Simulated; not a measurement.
# Quasi-harmonic thermodynamics of Mg3Sb2 (P-3m1), part 2 of 2

Aim: the lattice, expansion, heat capacity and bulk modulus of Mg3Sb2 as it warms.

DFT LDA, scalar-relativistic, plane waves, PAW; PAW set soft_1.

So far. Step 2 (A first coarse run): The start is under -2.0 GPa at this level and looks like an insulator or semiconductor on this mesh. Step 4 (Tight relaxation): The residual pressure is 0.0047 GPa, small enough for phonons. The relaxed cell has a = 4.499, c = 7.116 Å (conventional setting).

The database entry behind the starting cell differs from later determinations by our own check (about 0.5 % long), so it need not match the best structure at ambient conditions.

### Step 5. Relaxing at another setting

The functional, the potentials or the cutoff change, so the crystal is relaxed again at the new setting.

File input.yaml:

```yaml
crystal:
  lattice:
    - [4.4986178841, 0.0, 0.0]
    - [-2.2493089421, 3.8959173695, 0.0]
    - [0.0, 0.0, 7.115756609]
  atoms:
    - { symbol: Mg, position: [0.3333333333, 0.6666666667, 0.6322699665] }
    - { symbol: Mg, position: [0.6666666667, 0.3333333333, 0.3677300335] }
    - { symbol: Mg, position: [0.0, 0.0, 0.0] }
    - { symbol: Sb, position: [0.3333333333, 0.6666666667, 0.2246025596] }
    - { symbol: Sb, position: [0.6666666667, 0.3333333333, 0.7753974404] }
kpoints:
  mp_grid: { grid: [10, 10, 6] }
hamiltonian:
  xc: lda
  pseudopotentials: { kind: paw, paw: { folder: soft_1 }, xc_functional: pbe }
scf:
  occupations: { method: gaussian, width: 0.01 }
  lower_state_search: "off"
output:
  forces: true
  stress: true
  eigenvalues: true
basis:
  ecutwfc: 550.0
relax:
  adjacent_minimum: "off"
  f_tol: 0.001
  max_steps: 60
  cell: { stress_tol: 0.01 }
```

Run with:

```console
$ dft run input.yaml --threads 8 --pin off --max-ram 16384MiB --backend cpu --events-out ev --progress --plain --runs-dir out
```

Numbers of over 12 decimals in the logs are rounded to 6 here.

What it wrote:

```text
[...]
Crystal: 5 atoms, lattice volume = 124.712 Å³
Basis set: ecut = 550 eV, 3681 PW (Γ)
Bands: 36, of which v1, the nominal top of the filled ones, is band 30 counted from 1 (29 counted from 0)
Symmetry: 12 space group operations
[...]
k-points: 72 of 600
[...]
cell:  # Å, volume = 124.7125 Å³
    - [4.498618, 2.886755075288732e-11, 0.0]
    - [-2.249309, 3.895917, 0.0]
    - [0.0, 0.0, 7.115756609]
  atoms:
    - { symbol: Mg, position: [0.333333, 0.666667, 0.6322699665] }
    - { symbol: Mg, position: [0.666667, 0.333333, 0.3677300335] }
    - { symbol: Mg, position: [0.0, 0.0, 0.0] }
    - { symbol: Sb, position: [0.333333, 0.666667, 0.224603] }
    - { symbol: Sb, position: [0.666667, 0.333333, 0.7753974404] }
[key lines of the parts left out:]
SCF converged after 6 iterations
Free energy (F): -18378.609528 eV
Fermi energy:    7.790296 eV
P = ⅓ Tr σ = 0.0033 GPa (0.033 kbar)
```

It took 6.5 s on 8 threads of Arm Neoverse V2, shared host; peak memory 0.8 GiB.

Little changed from the start: no atom moved by 0.005 Å and no cell edge by 0.1 %.

This step gave:

```
pressure : 0.003307 GPa
```

The residual pressure is 0.0033 GPa, small enough for phonons.

### Step 6. Phonons on strained cells

The study relaxes the crystal at several strains, solves the phonons on some of them and minimises the free energy at each temperature (static energy, vibrations, the electrons in a metal, and PV under a set pressure); the q-mesh sets how far the force constants reach.

Edit input.yaml of step 5 so:

```diff
@@ -20,4 +20,2 @@
 output:
-  forces: true
-  stress: true
   eigenvalues: true
@@ -25,6 +23,6 @@
   ecutwfc: 550.0
-relax:
-  adjacent_minimum: "off"
-  f_tol: 0.001
-  max_steps: 60
-  cell: { stress_tol: 0.01 }
+phonons:
+  method: dfpt
+  qmesh: [2, 2, 1]
+  temperatures: { t_max: 800.0, t_step: 50 }
+  thermal_expansion: {}
```

What it wrote:

```text
[...]
Crystal: 5 atoms, lattice volume = 124.712 Å³
Basis set: ecut = 550 eV, 3681 PW (Γ), exchange–correlation on 72×72×120 points (8 copies of the dense FFT grid, shifted against one another)
Bands: 36, of which v1, the nominal top of the filled ones, is band 30 counted from 1 (29 counted from 0)
Symmetry: 12 space group operations
[...]
k-points: 72 of 600
[...]
SCF iter   1: F=—  HF=-18378.849531 eV  |F-HF|=—  |Δ(HF+E_count)|=         —  Δρ=2.78e-2  dr2=1.22e0  ethr=3.10e-3  ⟨swp⟩=8.3  Hψ=12573  notcnv=0
[...]
SCF iter  10: F=-18378.609529 eV  HF=-18378.609529 eV  |F-HF|=1.09e-11  |Δ(HF+E_count)|=  9.09e-11  Δρ=1.45e-7  dr2=2.39e-11  ethr=1.00e-12  ⟨swp⟩=11.8  Hψ=12989  notcnv=0
SCF 1 converged in 10 iterations: F = -18378.609529 eV  dr2 = 2.39e-11
[...]
relax step   1: F+E_penalty+E_count = -18378.60952876 eV  Δ(F+E_penalty+E_count) = +0.000e0 eV  max|allowed force component| = 9.173e-4 eV/Å  Δτ_max = 0.0000 Å  (10 SCF iters, accepted)
[...]
SCF iter   5: F=-18378.609529 eV  HF=-18378.609529 eV  |F-HF|=7.28e-12  |Δ(HF+E_count)|=  3.64e-12  Δρ=5.64e-8  dr2=7.28e-12  ethr=1.00e-12  ⟨swp⟩=4.0  Hψ=8496  notcnv=0
SCF 2 converged in 5 iterations: F = -18378.609529 eV  dr2 = 7.28e-12
relax step   2: F+E_penalty+E_count = -18378.60952881 eV  Δ(F+E_penalty+E_count) = -4.902e-8 eV  max|allowed force component| = 8.065e-4 eV/Å  Δτ_max = 0.0003 Å  (5 SCF iters, accepted)
SCF iter   1: F=—  HF=-18378.609529 eV  |F-HF|=—  |Δ(HF+E_count)|=         —  Δρ=4.36e-6  dr2=2.00e-8  ethr=2.66e-10  ⟨swp⟩=3.1  Hψ=5187  notcnv=0
[...]
SCF iter   4: F=-18378.609529 eV  HF=-18378.609529 eV  |F-HF|=7.28e-12  |Δ(HF+E_count)|=  3.64e-12  Δρ=6.38e-8  dr2=1.25e-11  ethr=1.00e-12  ⟨swp⟩=7.7  Hψ=11056  notcnv=0
SCF 3 converged in 4 iterations: F = -18378.609529 eV  dr2 = 1.25e-11
relax step   3: F+E_penalty+E_count = -18378.60952891 eV  Δ(F+E_penalty+E_count) = -1.011e-7 eV  max|allowed force component| = 3.869e-5 eV/Å  Δτ_max = 0.0001 Å  (4 SCF iters, accepted)
SCF iter   1: F=—  HF=-18378.609529 eV  |F-HF|=—  |Δ(HF+E_count)|=         —  Δρ=2.77e-7  dr2=1.54e-10  ethr=1.18e-12  ⟨swp⟩=3.2  Hψ=7436  notcnv=0
SCF iter   2: F=-18378.609529 eV  HF=-18378.609529 eV  |F-HF|=7.28e-12  |Δ(HF+E_count)|=  3.27e-11  Δρ=1.46e-7  dr2=2.73e-11  ethr=1.00e-12  ⟨swp⟩=3.9  Hψ=10053  notcnv=0
SCF 4 converged in 2 iterations: F = -18378.609529 eV  dr2 = 2.73e-11
relax step   4: F+E_penalty+E_count = -18378.60952891 eV  Δ(F+E_penalty+E_count) = -3.383e-10 eV  max|allowed force component| = 8.814e-6 eV/Å  Δτ_max = 0.0000 Å  (2 SCF iters, accepted)
SCF converged after 2 iterations
Free energy (F): -18378.609529 eV
[...]
Internal energy: -18378.609529 eV  (E = F + TS)
E sigma→0 (E₀):  -18378.609529 eV
Fermi energy:    7.790303 eV
[...]
--- Stress (GPa, compression-positive) ---
        0.003232      -0.000000      -0.000000
       -0.000000       0.003232       0.000000
       -0.000000      -0.000000       0.000654
  P = ⅓ Tr σ = 0.0024 GPa (0.024 kbar)
--- Band table (eV; the first three rows and the last of 72) ---
  k-point 0: bands = [... 26 lower, 6.5754, 7.3103, 7.3103, 7.7334, 8.9317, 8.9717, 10.8146, 10.8146, ... 2 higher]
  k-point 1: bands = [... 26 lower, 6.6210, 6.9377, 7.2598, 7.2598, 9.0456, 9.4864, 10.6746, 10.6746, ... 2 higher]
  k-point 2: bands = [... 26 lower, 6.7488, 6.7488, 7.1204, 7.1204, 9.2655, 9.8096, 10.5086, 10.5086, ... 2 higher]
  k-point 71: bands = [... 26 lower, 3.7547, 4.3561, 6.6409, 6.6729, 9.4510, 9.5182, 10.3517, 10.4554, ... 2 higher]
── thermal expansion: 5 new cells, 5 in all ──
thermal expansion: relaxation of cell 2
thermal expansion: relaxation of cell 3
thermal expansion: relaxation of cell 4
thermal expansion: relaxation of cell 5
── thermal expansion: 3 new cells, 8 in all ──
thermal expansion: relaxation of cell 6
thermal expansion: electrons of cell 6
thermal expansion: phonons of cell 6
WARN: thermal expansion, phonons of cell 6: eigensolver did not converge (k=4): 1 band(s) unlocked after 20 sweeps at ethr=2.14e-12 eV (storage-precision floor; scheduled 1.00e-12 eV) (lowest unlocked band 35, counted from 0; max residual 2.04e-5 eV among the unlocked bands, 2.04e-5 eV over every band)
thermal expansion: relaxation of cell 7
thermal expansion: relaxation of cell 8
thermal expansion: electrons of cell 1
thermal expansion: electrons of cell 2
thermal expansion: electrons of cell 3
thermal expansion: electrons of cell 4
thermal expansion: electrons of cell 5
thermal expansion: electrons of cell 7
thermal expansion: electrons of cell 8
thermal expansion: phonons of cell 7
[...]
thermal expansion: phonons of cell 8
[...]
── thermal expansion: 10 new cells, 18 in all ──
thermal expansion: relaxation of cell 9
thermal expansion: relaxation of cell 10
thermal expansion: relaxation of cell 11
thermal expansion: relaxation of cell 12
thermal expansion: relaxation of cell 13
thermal expansion: relaxation of cell 14
thermal expansion: relaxation of cell 15
thermal expansion: relaxation of cell 16
thermal expansion: relaxation of cell 17
thermal expansion: relaxation of cell 18
thermal expansion: electrons of cell 9
thermal expansion: electrons of cell 10
thermal expansion: electrons of cell 11
thermal expansion: electrons of cell 12
thermal expansion: electrons of cell 13
thermal expansion: electrons of cell 14
thermal expansion: electrons of cell 15
thermal expansion: electrons of cell 16
thermal expansion: electrons of cell 17
thermal expansion: electrons of cell 18
thermal expansion: phonons of cell 9
[...]
thermal expansion: phonons of cell 10
[...]
thermal expansion: phonons of cell 11
[...]
thermal expansion: phonons of cell 12
[...]
thermal expansion: phonons of cell 13
[...]
WARN: thermal expansion: eigensolver_not_converged in the phonons of 8 cells: 6, 7, 8, 9, 10, 11, 12, 13
WARN: thermal expansion: phonon_interpolation_lacks_dipole_term in the phonons of 8 cells: 6, 7, 8, 9, 10, 11, 12, 13
--- Relaxed structure (4 steps of the walk, 4 accepted, 0 SCFs on fresh bases) ---
  F+E_penalty+E_count = -18378.60952891 eV   max|allowed force component| = 8.814e-6 eV/Å
  atoms:
    - { symbol: Mg, position: [0.333333, 0.666667, 0.632260] }
    - { symbol: Mg, position: [0.666667, 0.333333, 0.367740] }
    - { symbol: Mg, position: [0, 0, 0.0] }
    - { symbol: Sb, position: [0.333333, 0.666667, 0.224582] }
    - { symbol: Sb, position: [0.666667, 0.333333, 0.775418] }
--- Thermal expansion: 18 cells in 3 rounds, 0 GPa ---
  no lower state was looked for at cell 6: scf.lower_state_search: off
  without vibrations: a 4.49874, b 4.49874, c 7.11570 Å, V 124.7183 Å³, B 47.67 GPa
  at 0 K: a 4.50830, b 4.50830, c 7.12948 Å, V 125.4914 Å³, B 46.75 GPa
  zero-point expansion: a +0.213, b +0.213, c +0.194, V +0.620 %
      T/K        a/Å        b/Å        c/Å       V/Å³ | expansion of a, b, c, V (1e-6/K)   | that of V in the mean from 25 °C | C_P, C_V (J/mol K of the cell) | B_T, B_S (GPa)
     0.00    4.50830    4.50830    7.12948   125.4914 |    0.00    0.00    0.00    0.00 |   39.68 |     0.000     0.000 |    46.75    46.75
   100.00    4.51018    4.51018    7.13578   125.7072 |   10.22   10.22   17.09   37.53 |   51.13 |    84.848    84.358 |    45.96    46.22
   200.00    4.51621    4.51621    7.15002   126.2948 |   15.46   15.46   21.81   52.73 |   56.07 |   113.269   111.395 |    44.31    45.06
   298.15    4.52359    4.52359    7.16613   126.9937 |   17.66   17.66   23.97   59.28 |       - |   121.871   118.470 |    42.44    43.66
   350.00    4.52784    4.52784    7.17524   127.3942 |   18.58   18.58   25.01   62.17 |   60.83 |   124.485   120.192 |    41.36    42.84
   450.00    4.53666    4.53666    7.19398   128.2249 |   20.34   20.34   27.24   67.92 |   63.84 |   128.337   122.072 |    39.09    41.09
   550.00    4.54633    4.54633    7.21459   129.1412 |   22.31   22.31   30.12   74.75 |   67.14 |   131.823   123.093 |    36.52    39.11
   650.00    4.55702    4.55702    7.23772   130.1651 |   24.75   24.75   34.14   83.64 |   70.98 |   135.734   123.751 |    33.62    36.87
   750.00    4.56901    4.56901    7.26449   131.3350 |   27.99   27.99   40.10   96.08 |   75.66 |   140.830   124.252 |    30.28    34.31
   800.00    4.57565    4.57565    7.27980   131.9941 |   30.09   30.09   44.28  104.47 |   78.46 |   144.184   124.476 |    28.40    32.89
  stiffness (GPa) against the strains that keep the symmetry, 3 along the crystal's axis
    without vibrations: C11 + C12 122.87, C13 24.36, C33 87.15
  the static fit leaves 0.000 meV an atom of the energies and, of the stresses, 0.000 GPa of each cell's largest along a strain (root mean squares over the cells), whose Pulay part it has at -0.003 GPa
  vibrations' free energy: its fit leaves 0.0033 meV an atom at the most
  the electrons' free energy at temperature is in it; its fit leaves 0.0007 meV an atom at the most
  free energies summed between the sampled wave vectors
  estimated error of the fitted expansion in any direction: up to 6.321e-6/K, at 800 K (an estimate, not a bound: it was exceeded on models of known expansion)
  by sums over the sampled wave vectors an expansion of the volume parts by up to 3.36e-6/K
  by a static energy of one degree less an expansion of the volume parts by up to 0.11e-6/K
  the FFT grids of the static calculations differ: 36 × 36 × 54, 36 × 36 × 60
  band gaps on the cells' k-points are 0.020 to 0.202 eV
  eigensolver_not_converged in the phonons of 8 cells: 6, 7, 8, 9, 10, 11, 12, 13
  phonon_interpolation_lacks_dipole_term in the phonons of 8 cells: 6, 7, 8, 9, 10, 11, 12, 13
```

Run time: 48 min. Hardware: 8 threads; peak memory 4 GiB; 6.2 h of CPU time.

Numbers from this step:

```yaml
pressure: 0.002372 GPa
volume_expansion_coefficient_at_298_k: 59.28 1e-6/K
c_p_at_298_k: 24.37 J/mol-atom/K
entropy_at_298_k: 37.66 J/mol-atom/K
isothermal_bulk_modulus_at_298_k: 42.44 GPa
grueneisen_parameter_at_298_k: 1.624
volume_at_298_k: 25.40 Å³/atom
principal_linear_expansion_coefficients_at_298_k: 17.66, 17.66, 23.97 1e-6/K
```

Strained cells of the study; zero-point energy where phonons were solved; the pressures are stresses at a fixed cutoff and can carry an offset from the finite basis. Expansion cells, by row:

```tsv
cell	|a| (Å)	|b| (Å)	|c| (Å)	V (Å³/atom)	E - E_lowest (meV/atom)	pressure, compression positive (GPa)	gap (eV)	zero-point energy (meV/atom)
1	4.499	4.499	7.116	24.94	0	0	0.1153	-
2	4.535	4.535	7.173	25.55	2.08	-1.086	0.09158	-
3	4.463	4.463	7.059	24.35	2.175	1.203	0.1378	-
4	4.477	4.477	7.186	24.94	0.758	0.041	0.202	-
5	4.521	4.521	7.046	24.94	0.732	-0.033	0.02893	-
6	4.499	4.499	7.116	24.95	0	-0.013	0.1143	28.39
7	4.522	4.522	7.151	25.33	0.848	-0.705	0.09962	27.71
8	4.488	4.488	7.151	24.95	0.183	0.007	0.1577	28.42
9	4.543	4.543	7.211	25.78	3.912	-1.457	0.1021	26.91
10	4.565	4.565	7.26	26.2	8.654	-2.103	0.09424	26.17
11	4.587	4.587	7.308	26.63	15.16	-2.702	0.08538	25.43
12	4.556	4.556	7.181	25.82	4.409	-1.544	0.06069	26.81
13	4.573	4.573	7.34	26.59	14.75	-2.62	0.1244	25.52
14	4.455	4.455	7.045	24.21	3.36	1.511	0.1423	-
15	4.477	4.477	7.08	24.58	0.819	0.725	0.1286	-
16	4.619	4.619	7.379	27.27	27.54	-3.49	0.07088	-
17	4.516	4.516	7.274	25.69	4.08	-1.275	0.1859	-
18	4.57	4.57	7.15	25.86	5.282	-1.628	0.01996	-
```

Quasi-harmonic; a, b, c are the run's own cell vectors. Expansion, by row:

```tsv
T (K)	a (Å)	b (Å)	c (Å)	alpha (deg)	beta (deg)	gamma (deg)	cell volume (Å³/cell)	alpha_a (1e-6/K)	alpha_b (1e-6/K)	alpha_c (1e-6/K)	alpha_V (1e-6/K)	C_P (J/mol-atom/K)	C_V (J/mol-atom/K)	S (J/mol-atom/K)	B_T (GPa)	B_S (GPa)	Grueneisen	extrapolation	fit error (1e-6/K)
0	4.508	4.508	7.129	90	90	120	125.5	0	0	0	0	0	0	0	46.75	46.75	-	0	0
50	4.509	4.509	7.131	90	90	120	125.5	3.81	3.81	9.5	17.12	8.952	8.941	5.311	46.58	46.63	1.348	0	0.54
100	4.51	4.51	7.136	90	90	120	125.7	10.22	10.22	17.09	37.53	16.97	16.87	14.28	45.96	46.22	1.548	0	0.62
150	4.513	4.513	7.143	90	90	120	126	13.6	13.6	20.16	47.35	20.78	20.55	21.98	45.17	45.68	1.579	0	0.65
200	4.516	4.516	7.15	90	90	120	126.3	15.46	15.46	21.81	52.73	22.65	22.28	28.24	44.31	45.06	1.595	0	0.67
250	4.52	4.52	7.158	90	90	120	126.6	16.7	16.7	22.98	56.39	23.71	23.18	33.42	43.39	44.37	1.61	0	0.73
298.1	4.524	4.524	7.166	90	90	120	127	17.66	17.66	23.97	59.28	24.37	23.69	37.66	42.44	43.66	1.624	0	0.83
300	4.524	4.524	7.166	90	90	120	127	17.69	17.69	24	59.39	24.39	23.71	37.81	42.4	43.63	1.625	0	0.84
350	4.528	4.528	7.175	90	90	120	127.4	18.58	18.58	25.01	62.17	24.9	24.04	41.61	41.36	42.84	1.641	0	0.92
400	4.532	4.532	7.184	90	90	120	127.8	19.45	19.45	26.07	64.96	25.3	24.26	44.96	40.26	41.99	1.659	0	1.01
450	4.537	4.537	7.194	90	90	120	128.2	20.34	20.34	27.24	67.92	25.67	24.41	47.96	39.09	41.09	1.679	0	1.1
500	4.541	4.541	7.204	90	90	120	128.7	21.28	21.28	28.58	71.14	26.01	24.53	50.68	37.84	40.13	1.701	0	1.17
550	4.546	4.546	7.215	90	90	120	129.1	22.31	22.31	30.12	74.75	26.36	24.62	53.18	36.52	39.11	1.725	0	1.29
600	4.552	4.552	7.226	90	90	120	129.6	23.46	23.46	31.95	78.87	26.74	24.69	55.49	35.12	38.03	1.751	0	1.53
650	4.557	4.557	7.238	90	90	120	130.2	24.75	24.75	34.14	83.64	27.15	24.75	57.65	33.62	36.87	1.781	0	1.9
700	4.563	4.563	7.251	90	90	120	130.7	26.24	26.24	36.8	89.28	27.61	24.8	59.67	32.01	35.64	1.814	0	2.36
750	4.569	4.569	7.264	90	90	120	131.3	27.99	27.99	40.1	96.08	28.17	24.85	61.6	30.28	34.31	1.852	0	3.32
800	4.576	4.576	7.28	90	90	120	132	30.09	30.09	44.28	104.5	28.84	24.89	63.44	28.4	32.89	1.894	0	6.32
```

The expansion coefficient by temperature; values in 1e-6/K:

```tsv
temperature (K)	volume	principal 1	principal 3
0	0	0	0
50	17.1	3.81	9.5
100	37.5	10.2	17.1
150	47.4	13.6	20.2
200	52.7	15.5	21.8
250	56.4	16.7	23.0
298	59.3	17.7	24.0
300	59.4	17.7	24
350	62.2	18.6	25.0
400	65.0	19.4	26.1
450	67.9	20.3	27.2
500	71.1	21.3	28.6
550	74.8	22.3	30.1
600	78.9	23.5	31.9
650	83.6	24.8	34.1
700	89.3	26.2	36.8
750	96.1	28.0	40.1
800	104	30.1	44.3
```

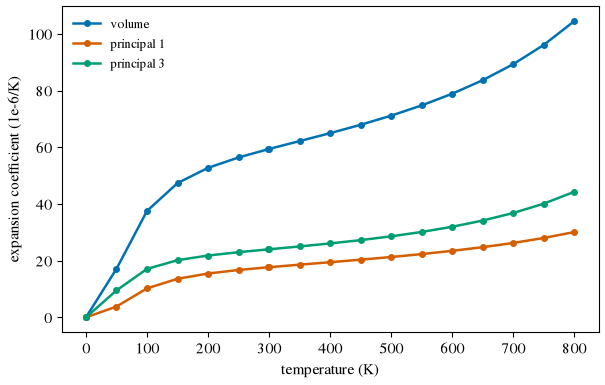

Expansion coefficient against temperature.

At 298 K the volume expansion is 59.3 × 10⁻⁶/K and B_T is 42.4 GPa.

### Step 7. Outcome

```json
{"settings of these figures": "LDA, 550 eV, k 10×10×6, q 2×2×1", "volume expansion coefficient at 298 K": "59.28 1e-6/K", "C_P at 298 K": "24.37 J/mol-atom/K", "entropy at 298 K": "37.66 J/mol-atom/K", "isothermal bulk modulus at 298 K": "42.44 GPa", "Grüneisen parameter at 298 K": "1.624", "volume at 298 K": "25.40 Å³/atom", "principal linear expansion coefficients at 298 K": "17.66, 17.66, 23.97 1e-6/K"}
```

In words: Near room temperature Mg3Sb2 expands by 59.3 × 10⁻⁶/K in volume by LDA, with C_P = 24.4 J/(mol K) per mole of atoms and B_T = 42.4 GPa. The expansion is anisotropic: the principal values at 298 K run from 17.7 to 24.0 × 10⁻⁶/K. At some temperatures (first at 800 K) the program's own estimate of the fit error is large against the linear coefficients, so those rows are unreliable. Between 298.15 and 800 K the bulk modulus falls by 33 % and the Grüneisen parameter grows; in this range the quasi-harmonic approximation, which lacks anharmonicity at fixed volume, tends to overshoot. C_P at room temperature is 98 % of the classical 3R an atom; C_V is 95 %, and the rest is expansion work. The log notes that a few bands missed the eigensolver's threshold in the phonon runs. The program warned that the phonons of some cells were interpolated without the dipole term. The PAW files were made for PBE and are used here under another functional, for which the program regenerates the frozen cores.

[Logs are printed without paths, hosts, clocks, repeated set-up lines and the standing remarks that a program may print on its own settings, such as how far it seeks lower states.]

[Hosts, paths, dates, database ids (printed as entryN), source tags and the programs' standing remarks are cut or masked in the printed files.]

[A step with changed settings may run another functional than the one named; its input shows which.]
